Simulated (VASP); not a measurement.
# Bands of BN along high-symmetry lines, by element

BN, hexagonal, space group P6₃/mmc (No. 194); a = 2.504 Å and c = 6.661 Å. Calculated in VASP with the LDA functional (a plane-wave cutoff of 460 eV and 14 × 14 × 6 k-points). The size of the dots shows how much of each state lies on each element, as shares of the weight projected on atoms.

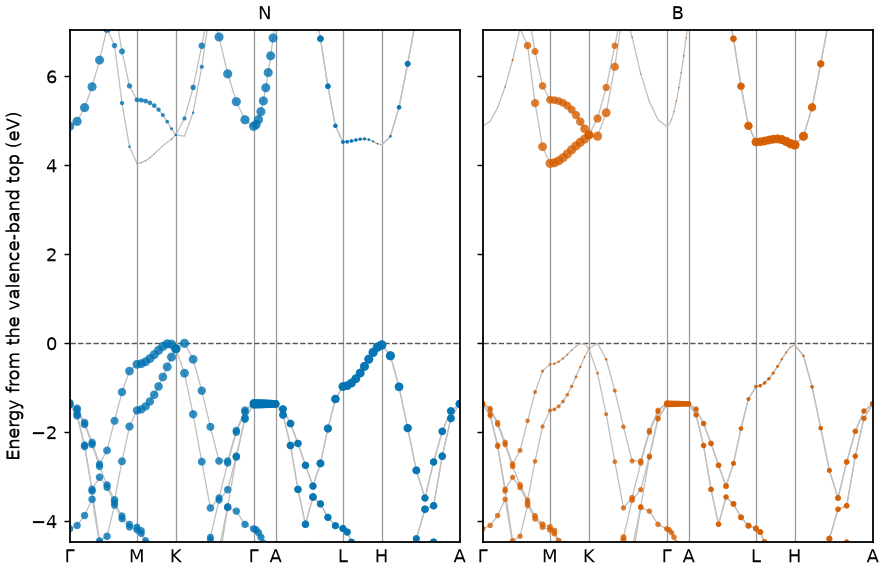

At the valence-band top, between K and Γ (about 11 % of the way from K), nearly all of the weight lies on N. At the conduction-band bottom, at M, nearly all of the weight lies on B. Along this path the valence-band top lies between K and Γ (about 11 % of the way from K) and the conduction-band bottom at M. The gap between them is 4.04 eV and indirect; the smallest vertical gap is 4.50 eV, at H. Another maximum, between K and M (about 22 % of the way from K), lies only 12 meV lower. LDA as a rule gives too small a gap, so the measured one is probably larger.

Run time: 5.4 s on 8 MPI ranks of AMD EPYC 9R45 (Zen 5), shared host (VASP, SCF and bands, LDA, BN, 4 atoms, k-mesh 14×14×6, cutoff 460 eV).
